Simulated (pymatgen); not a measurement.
# K₃RhF₆ with part of its K replaced by Rb

K₃RhF₆, cubic, space group Fm3̄m (No. 225), with a = 8.821 Å (computed by DFT). Kinematic patterns for neutrons of 1.622 Å, with 40 % of the K atoms replaced at random by Rb. Each pattern is scaled to its strongest line.

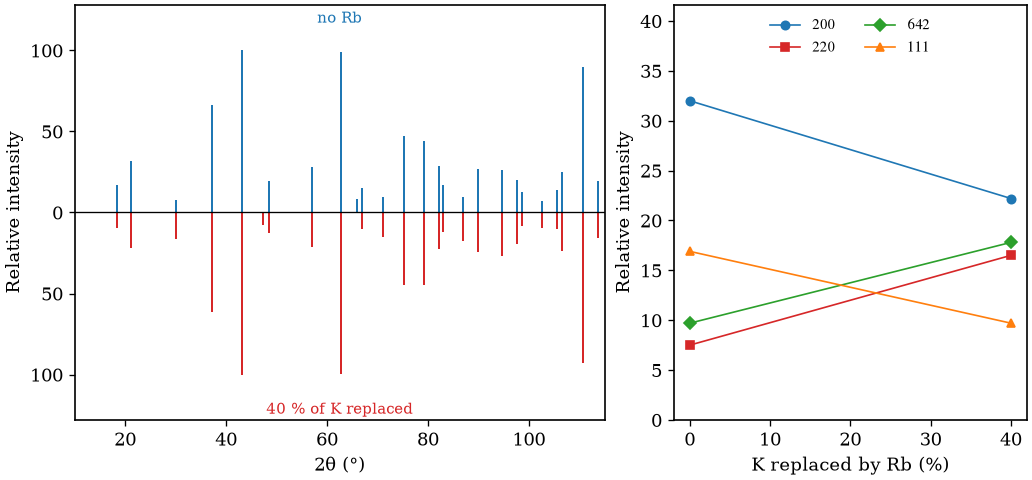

(200) at 21.19° changes most, from 32 % of the strongest line to 22 %. For neutrons K has a scattering length of 3.7 fm and Rb one of 7.1 fm, so the site's average goes to 5.0 fm. The cell was kept fixed, so the lines stay where they are; in a real solid solution the lattice constants would change too and shift them. Whether K₃RhF₆ takes this structure at room conditions isn't tested here.

What the underlying runs cost (pymatgen, neutron powder pattern, K3RhF6): 2 runs, 2.2 s each, on 1 thread of Arm Neoverse N1, shared host.
